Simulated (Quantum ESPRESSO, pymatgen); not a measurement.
# Which functional gets the lattice constants of MgB₂ right?

MgB₂ in the hexagonal space group P6/mmm; a = 3.082 Å and c = 3.515 Å, as measured (Physical Review, Serie 3. B - Condensed Matter 63, 2245221 (2001)). The cell and the atoms were relaxed at zero pressure with four functionals in Quantum ESPRESSO.

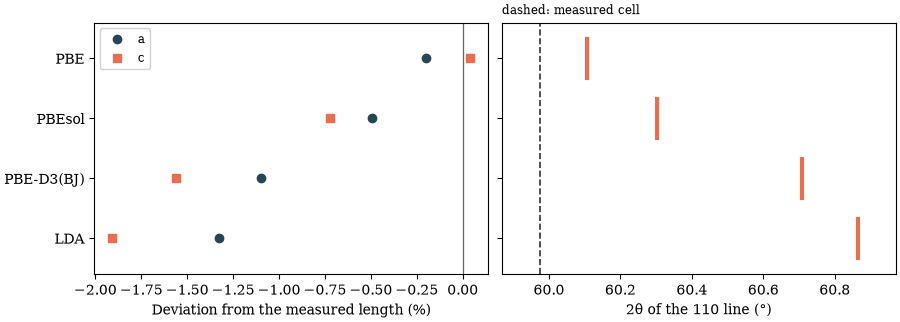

The volume deviates by −4.5 % with LDA, the smallest cell, to −0.4 % with PBE, the largest. LDA, PBEsol and PBE follow in their usual order: LDA binds most strongly, PBE least. The dispersion correction in PBE-D3(BJ) makes the cell's volume 3.4 % smaller than with PBE alone, most of all along c. In a powder pattern that matters: with Cu Kα₁ radiation (1.5406 Å) the (110) line stands at 59.98° for the measured cell and between 60.11° and 60.86° for the computed ones. The computed cells leave out thermal expansion and zero-point motion, which usually make a real cell slightly larger; the temperature of the measurement isn't recorded.

| functional | a (Å) | c (Å) | volume (%) |
| --- | --- | --- | --- |
| measured | 3.082 | 3.515 |  |
| LDA | 3.041 | 3.448 | −4.5 |
| PBE-D3(BJ) | 3.049 | 3.460 | −3.7 |
| PBEsol | 3.067 | 3.489 | −1.7 |
| PBE | 3.076 | 3.516 | −0.4 |

Wall times of the underlying runs (MgB2), on shared hosts:

| program | run | level | atoms | k-mesh | cutoff | hardware | wall time |
| --- | --- | --- | --- | --- | --- | --- | --- |
| pymatgen | X-ray powder pattern | – | – | – | – | 3 threads of Intel Xeon at 2.80GHz (Skylake/Cascade Lake) | 4.3 s |
| Quantum ESPRESSO's pw.x | cell relaxation | PBE | 3 | 12×12×9 | 544.2 eV | 4 MPI ranks of Intel Xeon Platinum 8559C (Emerald Rapids) | 12 s |
| Quantum ESPRESSO's pw.x | cell relaxation | PBE-D3(BJ) | 3 | 12×12×9 | 544.2 eV | 4 MPI ranks of Intel Xeon Platinum 8559C (Emerald Rapids) | 13 s |
| Quantum ESPRESSO's pw.x | cell relaxation | PBEsol | 3 | 12×12×9 | 544.2 eV | 4 MPI ranks of Intel Xeon Platinum 8559C (Emerald Rapids) | 14 s |
| Quantum ESPRESSO's pw.x | cell relaxation | LDA | 3 | 12×12×9 | 544.2 eV | 4 MPI ranks of Intel Xeon Platinum 8559C (Emerald Rapids) | 14 s |

[This study's Quantum ESPRESSO runs used version 7.5.]
